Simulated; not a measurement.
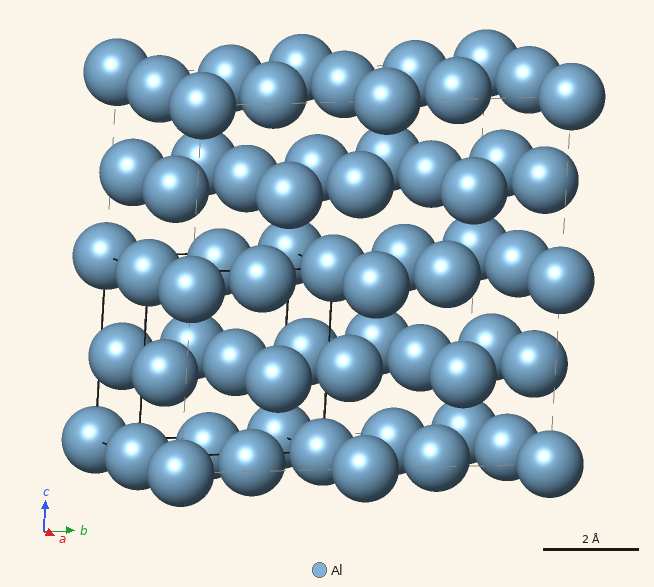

Spheres-only drawing of the structure, looking from a general direction. A 2×2×2 array of cells is drawn; the drawn cell (a repeat of the simulation cell) has the solid edges. Cell: a = 3.952 Å, b = 3.952 Å, c = 3.925 Å, α = 86.61°, β = 86.61°, γ = 86.24°.

Description:

The element is aluminium. Strictly the space group is C2/m (No. 12, within 0.01 Å). It is a distorted form of a face-centred cubic structure, space group Fm-3m (No. 225) within 0.45 Å: face-centred cubic (Cu type). The cell holds four atoms. Al is linked to twelve Al in a distorted cuboctahedral arrangement at about 2.7 to 2.9 Å.

It goes back to a structure as deposited in the Crystallography Open Database. The cell was then strained or its atoms displaced on purpose. A calculation with the program used it as input.

At this level of theory the cell isn't at rest (compressed, at 7 GPa), so its distances can differ from those at equilibrium, the more so the softer the solid.

Cost: the PBEsol single point behind this needed 8.5 s (wall time) on one thread (processor not recorded). The program was a development build.
